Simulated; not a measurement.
# CsPbCl₃: Seebeck coefficient, conductivity and power factor with holes

CsPbCl₃, cubic, space group Pm3̄m (No. 221), with a = 5.605 Å, at 600 K. The bands were computed in Quantum ESPRESSO with PBEsol and spin–orbit coupling on 8 × 8 × 8 k-points. The Boltzmann equation is solved for rigid bands with a constant relaxation time τ.

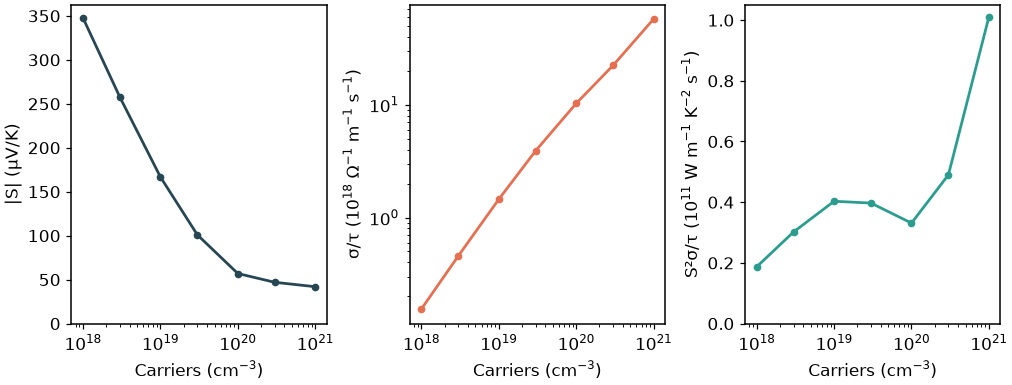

|S| falls with doping while the conductivity rises, so their combination S²σ has a best doping. Here S²σ/τ still rises at 10²¹ cm⁻³, the heaviest doping shown, where |S| is 42 µV/K. To turn this into a power factor one needs τ, which these bands don't give: with τ = 10 fs it would be 10 µW cm⁻¹ K⁻². Dopants may not dissolve in such amounts.

Wall times in the study that this comes from, which may hold more runs than are used here (Quantum ESPRESSO's pw.x, CsPbCl3, 5 atoms, cutoff 62 Ry), all on 4 MPI ranks of Arm Neoverse V1, shared host:

| run | level | k-mesh | dense mesh | wall time |
| --- | --- | --- | --- | --- |
| SCF | PBEsol | 4×4×4 | – | 16 s |
| SCF | PBEsol | 6×6×6 | – | 37 s |
| SCF | PBEsol, spin-orbit | 6×6×6 | – | 2.8 min |
| states at fixed density | PBEsol, spin-orbit | 8×8×8 | 8×8×8 | 5.1 min |
| bands at fixed density | PBEsol, spin-orbit | – | – | 14 min |

Each time is that of one step. Some steps read the files of earlier runs, which need not all be listed here.

[This study's Quantum ESPRESSO runs used version 7.5.]
